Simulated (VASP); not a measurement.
# The (1 0 0) face of Be (space group 229): relaxation and electronic structure, part 2 of 3

Aim: model the (1 0 0) face of Be (space group 229) by a slab and find how far its highest filled level lies below the vacuum.

VASP 6.6.1; PBEsol; plane waves and PAW (Be).

So far. Step 2 (Surface relaxation): The run ended after 7 ionic steps, 0.028 eV below its first step, once the forces on the free atoms met EDIFFG = -0.03.

### Step 3. Potential and states of the slab

A static run writes the electrostatic potential without exchange and correlation (LVHAR), which is flat in the vacuum and gives the level to count from. The dipole correction cancels the field that unlike faces would set up across the vacuum.

The input, INCAR:

```
SYSTEM = Be
PREC = Normal
ENCUT = 300
EDIFF = 1E-06
NELM = 120
ISMEAR = 0
SIGMA = 0.05
LREAL = .FALSE.
ALGO = Fast
GGA = PS
NBANDS = 28
LORBIT = 11
LWAVE = .FALSE.
LCHARG = .TRUE.
IDIPOL = 3
LDIPOL = .TRUE.
DIPOL = 0.5 0.5 0.5
LVHAR = .TRUE.
LVACPOTAV = .TRUE.
LELF = .TRUE.
NEDOS = 1500
```

The input, POSCAR:

```
Be
1.0
    2.5062419026      0.0000000000      0.0000000000
    0.0000000000      2.5062419026      0.0000000000
    0.0000000000      0.0000000000     21.7718466591
Be
8
Direct
    0.0000000000      0.0000000000      0.6960312739
    0.5000000000      0.5000000000      0.6417468603
    0.0000000000      0.0000000000      0.5851370181
    0.5000000000      0.5000000000      0.5287784720
    0.0000000000      0.0000000000      0.4712215280
    0.5000000000      0.5000000000      0.4148629819
    0.0000000000      0.0000000000      0.3582531397
    0.5000000000      0.5000000000      0.3039687261
```

The input, KPOINTS:

```
Automatic mesh
0
Gamma
9 9 1
0 0 0
```

The input, KPOINTS_OPT:

```
Line mode
14
Line-mode
Reciprocal
  0.50000000   0.50000000   0.00000000 M
  0.00000000   0.00000000   0.00000000 GAMMA

  0.00000000   0.00000000   0.00000000 GAMMA
  0.00000000   0.50000000   0.00000000 X

  0.00000000   0.50000000   0.00000000 X
  0.50000000   0.50000000   0.00000000 M
```

Potentials, in the order of the species: Be (PBE family, release 64).

Started as:

```
$ mpirun -np 4 vasp_std
```

Output:

```text
[banner, memory and clock lines left out]
running    4 mpi-ranks, on    1 nodes
 distrk:  each k-point on    4 cores,    1 groups
 distr:  one band on    1 cores,    4 groups

 POSCAR found type information on POSCAR Be
 POSCAR found :  1 types and       8 ions
 [... a notice as in an earlier step ...]

 LDA part: xc-table for (Slater+PW92), standard interpolation
 POSCAR, INCAR and KPOINTS ok, starting setup
 FFT: planning ... GRIDC
 FFT: planning ... GRID_SOFT
 FFT: planning ... GRID
 WAVECAR not read
 entering main loop
       N       E                     dE             d eps       ncg     rms          rms(c)
DAV:   1     0.107842842863E+02    0.10784E+02   -0.38025E+03   840   0.288E+02
DAV:   2    -0.303673097532E+02   -0.41152E+02   -0.38613E+02  1124   0.807E+01
DAV:   3    -0.317770872017E+02   -0.14098E+01   -0.13778E+01  1088   0.121E+01
DAV:   4    -0.317963780828E+02   -0.19291E-01   -0.19273E-01  1120   0.158E+00
DAV:   5    -0.317968035954E+02   -0.42551E-03   -0.42548E-03  1116   0.214E-01    0.363E+00
RMM:   6    -0.300568657868E+02    0.17399E+01   -0.30336E-01   991   0.145E+00    0.186E+00
RMM:   7    -0.298161771023E+02    0.24069E+00   -0.95030E-02  1037   0.755E-01    0.936E-01
RMM:   8    -0.297459075378E+02    0.70270E-01   -0.28359E-02  1076   0.437E-01    0.362E-01
RMM:   9    -0.297382651247E+02    0.76424E-02   -0.62283E-03  1054   0.213E-01    0.124E-01
RMM:  10    -0.297380571844E+02    0.20794E-03   -0.21191E-03  1084   0.120E-01    0.732E-02
RMM:  11    -0.297394049666E+02   -0.13478E-02   -0.43896E-04  1072   0.536E-02    0.285E-02
RMM:  12    -0.297393772822E+02    0.27684E-04   -0.37279E-04  1147   0.426E-02    0.190E-02
RMM:  13    -0.297397787316E+02   -0.40145E-03   -0.10069E-04  1085   0.240E-02    0.984E-03
RMM:  14    -0.297398855758E+02   -0.10684E-03   -0.30200E-05  1119   0.130E-02    0.753E-03
RMM:  15    -0.297400831319E+02   -0.19756E-03   -0.30069E-05  1140   0.965E-03    0.340E-03
RMM:  16    -0.297402558741E+02   -0.17274E-03   -0.10036E-05  1096   0.554E-03    0.196E-03
RMM:  17    -0.297402873005E+02   -0.31426E-04   -0.99051E-07  1017   0.236E-03    0.488E-04
RMM:  18    -0.297402931576E+02   -0.58571E-05   -0.21459E-07   937   0.903E-04    0.185E-04
RMM:  19    -0.297402934343E+02   -0.27667E-06   -0.19141E-08   788   0.440E-04
|                                                                             |
|           W    W    AA    RRRRR   N    N  II  N    N   GGGG   !!!           |
|           W    W   A  A   R    R  NN   N  II  NN   N  G    G  !!!           |
|           W    W  A    A  R    R  N N  N  II  N N  N  G       !!!           |
|           W WW W  AAAAAA  RRRRR   N  N N  II  N  N N  G  GGG   !            |
|           WW  WW  A    A  R   R   N   NN  II  N   NN  G    G                |
|           W    W  A    A  R    R  N    N  II  N    N   GGGG   !!!           |
|                                                                             |
|     Did not find any points to average over, which means that no vacuum     |
|     field-free region was found. Please increase the size of  your cell     |
|     in the dimension of the dipole correction to obtain accurate            |
|     workfunction values.                                                    |
|                                                                             |

   1 F= -.29740293E+02 E0= -.29739520E+02  d E =-.154644E-02
 Start KPOINTS_OPT (optional k-point list driver)
k-point batch [1-15\42]
       N       E                     dE             ncg
DAV:   1    -0.211822122193E+03   -0.50371E+04      848
DAV:   2    -0.755946710121E+03   -0.54412E+03     1076
DAV:   3    -0.778716003059E+03   -0.22769E+02     1064
DAV:   4    -0.778891980087E+03   -0.17598E+00     1072
DAV:   5    -0.778893807409E+03   -0.18273E-02     1068
DAV:   6    -0.778893841277E+03   -0.33867E-04     1112
DAV:   7    -0.778893842012E+03   -0.73517E-06      988
[...]
k-point batch [31-42\42]
       N       E                     dE             ncg
DAV:   1     0.143557501819E+04   -0.70444E+04      672
DAV:   2     0.962276892377E+03   -0.47330E+03      936
DAV:   3     0.942294003659E+03   -0.19983E+02      888
DAV:   4     0.942141960918E+03   -0.15204E+00      920
DAV:   5     0.942140593797E+03   -0.13671E-02      868
DAV:   6     0.942140571349E+03   -0.22448E-04      904
DAV:   7     0.942140570922E+03   -0.42692E-06      808
```

Run time: 8.8 s. Hardware: 4 MPI ranks of AMD EPYC 7R43, shared host; peak memory 0.37 GiB.

Parts of OUTCAR (step 3):

```text
 Found     15 irreducible k-points:

   k-points           NKPTS =     15   k-points in BZ     NKDIM =     15   number of bands    NBANDS=     28

   NELECT =      16.0000    total number of electrons

 E-fermi :   1.8926

 k-point     1 :       0.0000    0.0000    0.0000
  band No.  band energies     occupation
    ...
      3      -7.9606      2.00000
      4      -6.2325      2.00000
      5      -4.2343      2.00000
      6      -2.1563      2.00000
      7      -0.1093      2.00000
      8       2.0651      0.00000
      9       4.1094      0.00000
     10       5.2396      0.00000
     11       5.4607      0.00000
     12       6.1272      0.00000
    ...

 k-point     2 :       0.1111    0.0000    0.0000
  band No.  band energies     occupation
    ...
      3      -7.7502      2.00000
      4      -6.0268      2.00000
      5      -4.0327      2.00000
      6      -1.9632      2.00000
      7       0.0625      2.00000
      8       2.1832      0.00000
      9       4.1401      0.00000
     10       4.1726      0.00000
     11       5.3060      0.00000
     12       5.6777      0.00000
    ...

  Total       -2.5689886     -2.5689886      0.0156384      0.0000000      0.0000000      0.0000000
  in kB      -30.0975761    -30.0975761      0.1832158      0.0000000      0.0000000      0.0000000
  external PRESSURE =     -20.0039788 kB  Pullay stress =       0.0000000 kB

 POSITION                                       TOTAL-FORCE (eV/Angst)
 -----------------------------------------------------------------------------------
      0.00000      0.00000     15.15389        -0.000000      0.000000      0.027957
      1.25312      1.25312     13.97201         0.000000      0.000000     -0.029491
      0.00000      0.00000     12.73951        -0.000000     -0.000000     -0.009002
      1.25312      1.25312     11.51248        -0.000000      0.000000      0.000504
      0.00000      0.00000     10.25936         0.000000      0.000000     -0.000504
      1.25312      1.25312      9.03233         0.000000      0.000000      0.009002
      0.00000      0.00000      7.79983        -0.000000      0.000000      0.029491
      1.25312      1.25312      6.61796        -0.000000      0.000000     -0.027957
 -----------------------------------------------------------------------------------
    total drift:                               -0.000000      0.000000      0.000000

  FREE ENERGIE OF THE ION-ELECTRON SYSTEM (eV)
  ---------------------------------------------------
  free  energy   TOTEN  =       -29.7402934343 eV

  energy  without entropy=      -29.7387469937  energy(sigma->0) =      -29.73952021

 vacuum level on the upper side and lower side of the slab         5.191         5.191

 total charge
# of ion       s       p       d       tot
------------------------------------------
    1        0.364   0.610   0.000   0.975
    2        0.409   0.800   0.000   1.210
    3        0.397   0.785   0.000   1.182
    4        0.395   0.790   0.000   1.184
    5        0.395   0.790   0.000   1.184
    6        0.397   0.785   0.000   1.182
    7        0.409   0.800   0.000   1.210
    8        0.364   0.610   0.000   0.975
--------------------------------------------------
tot          3.131   5.971   0.000   9.102

[... 8 parts as in an earlier step ...]

[... 6 further parts left out ...]
```

This step gave:

- electronic cycles: 19
- Fermi energy: 1.893 eV
- DOS at the Fermi level: 0.8805 states/eV/cell
- vacuum levels: 5.191, 5.191 eV
- work functions of the upper and lower face: 3.298, 3.298 eV

The electronic bands at the labelled points (eV, zero at the Fermi level; # counts the bands kept):

| point | #5 | #6 | #7 | #8 | #9 | #10 | #11 | #12 |
| --- | --- | --- | --- | --- | --- | --- | --- | --- |
| M | -2.42 | -2.42 | -0.32 | -0.32 | 0.45 | 0.45 | 0.52 | 0.52 |
| Γ | -6.13 | -4.05 | -2.00 | 0.17 | 2.22 | 3.35 | 3.57 | 4.23 |
| X | -5.83 | -5.83 | -4.36 | -4.36 | 0.34 | 0.34 | 2.13 | 2.13 |
| M | -2.42 | -2.42 | -0.32 | -0.32 | 0.45 | 0.45 | 0.52 | 0.52 |

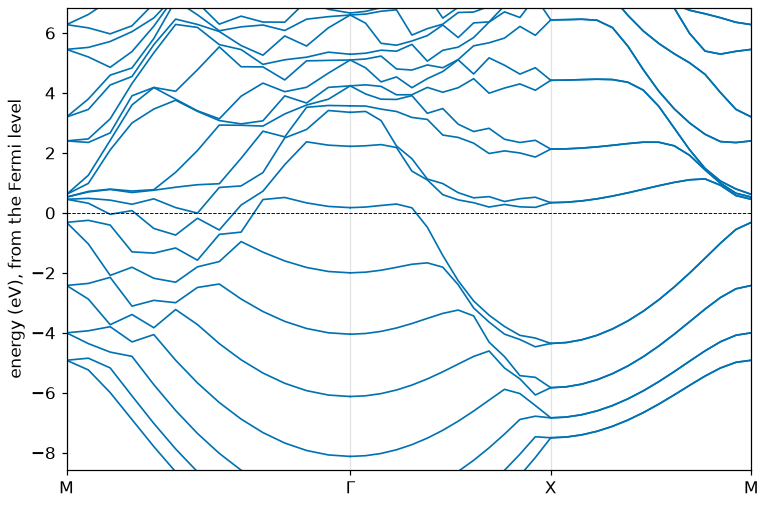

Electronic bands along the path.

The density of states has structure finer than the step of the table below, so its rows give means over 1 eV, whole bins alone (the curve runs from -12.0 to 8.00 eV). Peaks (eV: height): total 0.5: 6.52, 0.7: 7.22, 4.1: 10.3, 5.9: 8.13, 6.1: 7.00, 6.4: 7.47, 6.7: 9.38; Be s -9.0: 1.32, 0.3: 1.54, 0.5: 1.23, 1.9: 1.29, 4.1: 1.75, 4.9: 1.31, 6.6: 1.56; Be p -3.8: 2.92, -3.2: 2.54, 1.1: 2.79, 4.1: 3.02, 6.1: 2.78, 6.7: 2.67, 6.9: 3.36.

Table of density of states by energy, zero at the Fermi level; means over each step; values in states/eV/cell:

| energy (eV) | total | Be s | Be p |
| --- | --- | --- | --- |
| -11 | 0.577 | 0.301 | 0.0447 |
| -10 | 0.825 | 0.376 | 0.115 |
| -9 | 0.975 | 0.392 | 0.186 |
| -8 | 1.61 | 0.536 | 0.411 |
| -7 | 1.21 | 0.326 | 0.379 |
| -6 | 2.19 | 0.464 | 0.805 |
| -5 | 1.71 | 0.226 | 0.760 |
| -4 | 2.36 | 0.229 | 1.08 |
| -3 | 2.17 | 0.135 | 1.06 |
| -2 | 1.06 | 0.0274 | 0.512 |
| -1 | 0.959 | 0.0214 | 0.505 |
| 0 | 1.64 | 0.316 | 0.495 |
| 1 | 2.78 | 0.368 | 1.00 |
| 2 | 2.62 | 0.416 | 0.962 |
| 3 | 1.97 | 0.183 | 0.782 |
| 4 | 3.61 | 0.430 | 1.24 |
| 5 | 2.70 | 0.256 | 0.975 |
| 6 | 4.05 | 0.460 | 1.36 |
| 7 | 3.67 | 0.450 | 1.24 |

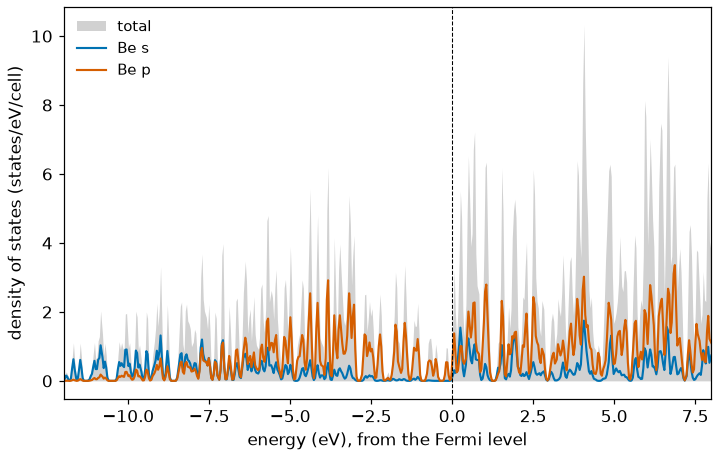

Density of states, plotted against energy.

The planar average of the electrostatic potential oscillates, so the rows of the table below give means over windows of 1.25 Å about each position, cut where the curve ends. Its maxima inside the range that stand out by 2 % of the span (Å: eV): 7.3: -6.34, 8.4: -5.90, 9.6: -5.9, 10.9: -5.65, 12.1: -5.9, 13.4: -5.90, 14.5: -6.34. Its minima: 6.7: -8.99, 7.8: -9.08, 9.1: -9.18, 10.2: -9.17, 11.6: -9.17, 12.7: -9.18, 13.9: -9.08, 15.1: -8.99.

Zero at the Fermi level. Planar average of the electrostatic potential against height; means over each step:

| height (Å) | planar average of the electrostatic potential (eV) |
| --- | --- |
| 0.62 | 3.30 |
| 1.88 | 3.30 |
| 3.12 | 3.29 |
| 4.38 | 3.11 |
| 5.62 | -0.0327 |
| 6.88 | -7.82 |
| 8.12 | -7.90 |
| 9.38 | -7.96 |
| 10.62 | -7.81 |
| 11.88 | -7.95 |
| 13.12 | -7.94 |
| 14.38 | -8.09 |
| 15.62 | -4.37 |
| 16.88 | 2.65 |
| 18.12 | 3.27 |
| 19.38 | 3.30 |
| 20.62 | 3.30 |

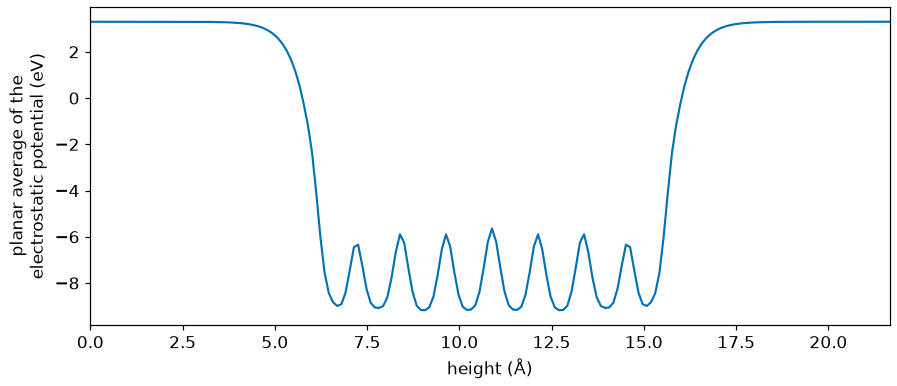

Planar average of the electrostatic potential, plotted against height.

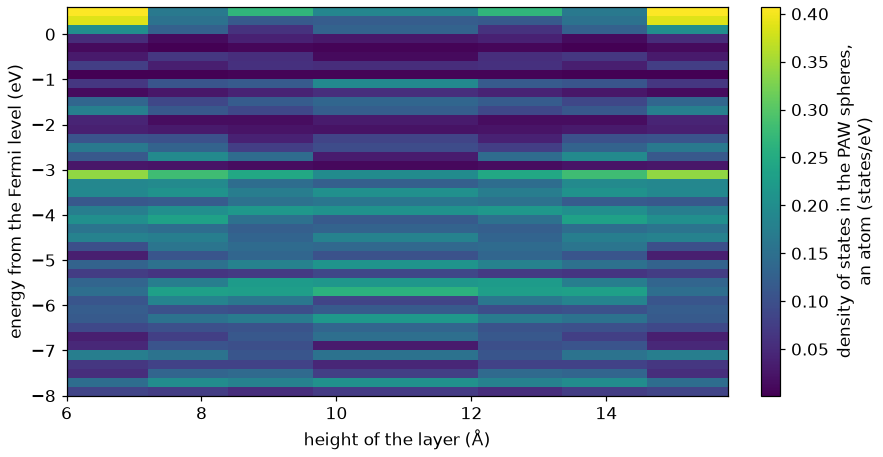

Density of states in the PAW spheres, an atom over height of the layer and energy from the Fermi level.

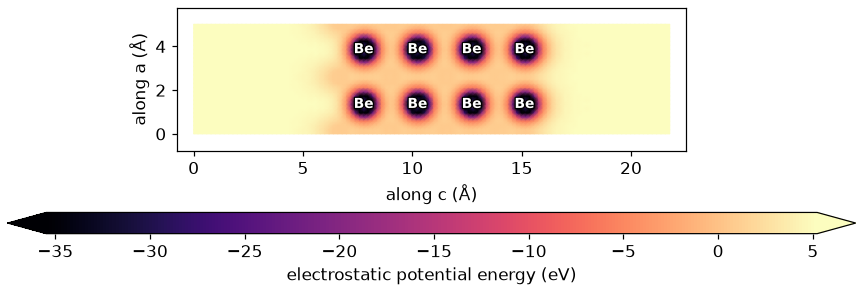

Electrostatic potential energy in the ca plane at fractional y = 0.000, with atoms of Be within 0.2 Å of it. With pseudopotentials it is smooth inside the atoms' cores, unlike the true potential. The map starts off the cell's origin, so that atoms lie inside it.

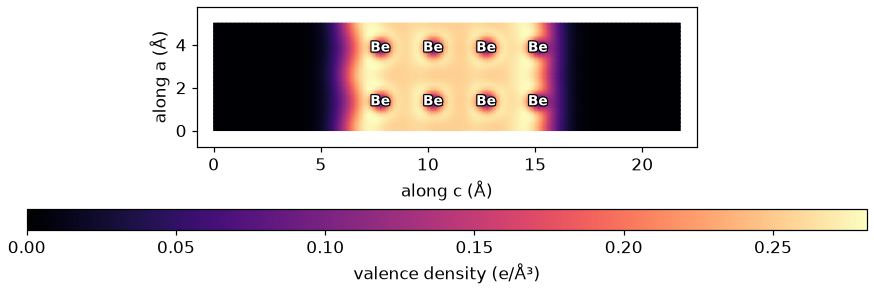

Valence density in the ca plane at fractional y = 0.000, with atoms of Be within 0.2 Å of it. It is the smooth field of the valence electrons, not physical close to the nuclei. The map starts off the cell's origin, so that atoms lie inside it.

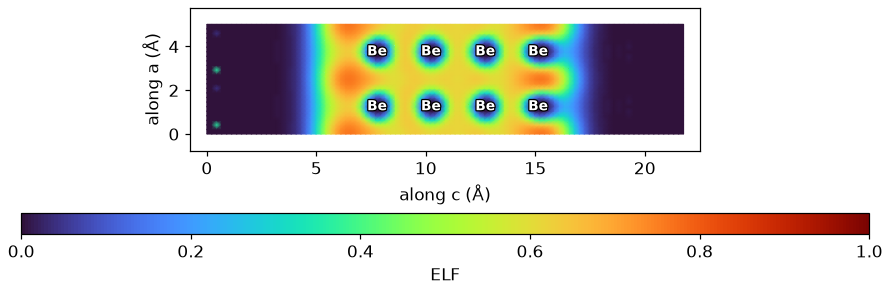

ELF in the ca plane at fractional y = 0.000, with atoms of Be within 0.2 Å of it. It is the smooth field of the valence electrons, not physical close to the nuclei. The map starts off the cell's origin, so that atoms lie inside it.

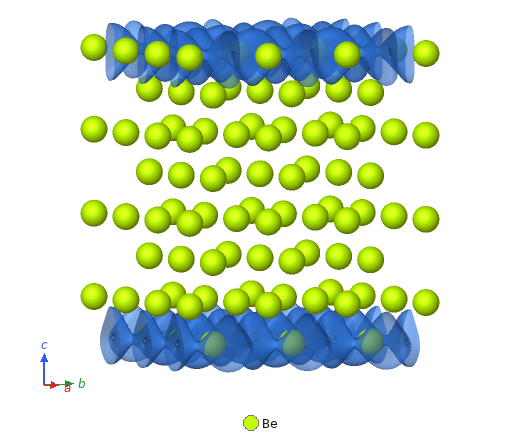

Surface of ELF = 0.68. 3×3×1 cells are drawn.

The map of layer states is cut here 0.5 eV above the Fermi level, so it leaves out the states above that.

The vacuum level lies 3.30 eV above the Fermi level at the upper face; both faces agree, as the slab has next to no dipole.

The program found no field-free point at its default tolerance, but its printed level agrees with the flat part of the planar average.

On this mesh the fine structure of the density of states is sampling noise, and high empty states may be cut by the number of bands.

### Step 4. Derived quantities

This step: slab, PBEsol; plane waves and PAW (VASP 6.6.1).

Derived from the runs above.

(Part 2 of 3 ends here.)

[Lines on the potential files, build, host, timing and source positions are cut from VASP's logs without a mark.]

[Logs are printed without paths, hosts, clocks, repeated set-up lines and the standing remarks that a program may print on its own settings, such as how far it seeks lower states.]

[Hosts, paths, dates, database ids (printed as entryN), source tags and the programs' standing remarks are cut or masked in the printed files.]

[Runs that stopped without an error message from VASP are left out.]

[In band tables of VASP the shares of atoms and orbitals are scaled to a sum of 1 inside the atoms' spheres.]
